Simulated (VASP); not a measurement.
# ZrGeSe: energy above the lowest point against volume scale, fitted and tested on a withheld row

The database entry behind the starting cell differs from later determinations by our own check (about 0.4 % short), so it need not match the best structure at ambient conditions.

System: ZrGeSe, 2 Zr, 2 Ge and 2 Se in the cell, space group P4/nmm. From the study “A VASP study of ZrGeSe (PBEsol): structure first, properties next”.

Method: PBEsol; plane waves and PAW (Zr_sv, Ge_d, Se) (VASP 6.6.1). Settings shared by all rows: PAW datasets (Zr_sv, Ge_d, Se), PAW release PBE 64, 5×5×3 k-mesh, ENCUT 410 eV, ISMEAR 0, SIGMA 0.05 eV. The k-sampling is coarse for a metal, so the Fermi level, pressures and the shape of the cell carry errors. Modes at Γ alone can't show that the crystal is stable at other wave vectors. No search among competing phases was made, and a listed structure need not be the one stable at ambient conditions. All values are for a static lattice at zero temperature.

Results; the value marked ? is withheld:

```
volume scale  energy above the lowest point (meV/atom)
        0.94                                     29.89
        0.96                                     13.34
        0.98                                      3.49
           1                                      0.00
        1.02                                      2.17
        1.04                                         ?
        1.06                                     21.33
```

Q: What energy above the lowest point should the row at volume scale = 1.04 hold? Fit a suitable law to the other rows.

**Law.** Energy against volume follows the Birch–Murnaghan form, which is a polynomial in the Eulerian strain: third order, a cubic in t = (V/1)^(−2/3) − 1. In symbols, E = c0 + c1 t + c2 t² + c3 t³, with energy above the lowest point in meV/atom.

**Fit.** Least squares on 6 rows gives c0 = 0.01255, c1 = 45.365, c2 = 15831.2 and c3 = -1247.72.

```
volume scale          t  computed     fit  computed − fit
        0.94   0.042113     29.89  29.906          -0.016
        0.96   0.027588     13.34  13.287           0.053
        0.98    0.01356      3.49   3.535          -0.045
           1          0      0.00   0.013          -0.013
        1.02  -0.013115      2.17   2.143           0.027
        1.06  -0.038101     21.33  21.335          -0.005
```

The slope vanishes at t = -0.001433, so the minimum lies at V = 1 × (1 + t)^(−3/2) = 1.002.

Shape and fractional positions are held, so this modulus can lie above that of a cell free to relax.

**Prediction.** At volume scale = 1.04, t = -0.025808, so the law predicts 9.408 meV/atom. The computed value is 9.47 meV/atom, 0.062 above the prediction. The row lies between fitted rows, so this is an interpolation. The miss is 2 times the rms residual of the fit, 0.032.

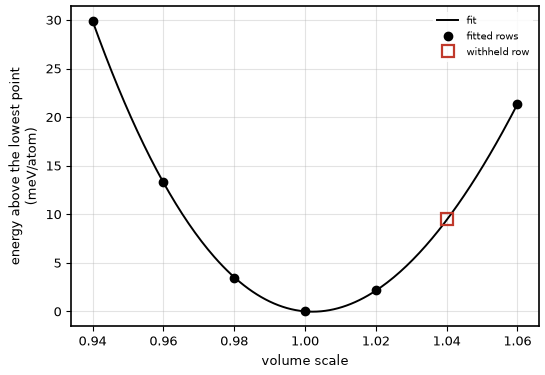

The rows, the fitted law and the withheld row.

Wall times in the study that this comes from, which may hold more runs than are used here (VASP, SCF, PBEsol, ZrGeSe, 6 atoms, k-mesh 5×5×3, cutoff 410 eV): 7 runs, 6.6 to 8.4 s each, on 4 MPI ranks of Intel Xeon 6975P-C (Granite Rapids), shared host.

[Lines on the potential files, build, host, timing and source positions are cut from VASP's logs without a mark.]

[Logs are printed without paths, hosts, clocks, repeated set-up lines and the standing remarks that a program may print on its own settings, such as how far it seeks lower states.]

[Hosts, paths, dates, database ids (printed as entryN), source tags and the programs' standing remarks are cut or masked in the printed files.]

[A measured line is paired with the nearest computed mode of its activity, which favours agreement.]

[In band tables of VASP the shares of atoms and orbitals are scaled to a sum of 1 inside the atoms' spheres.]
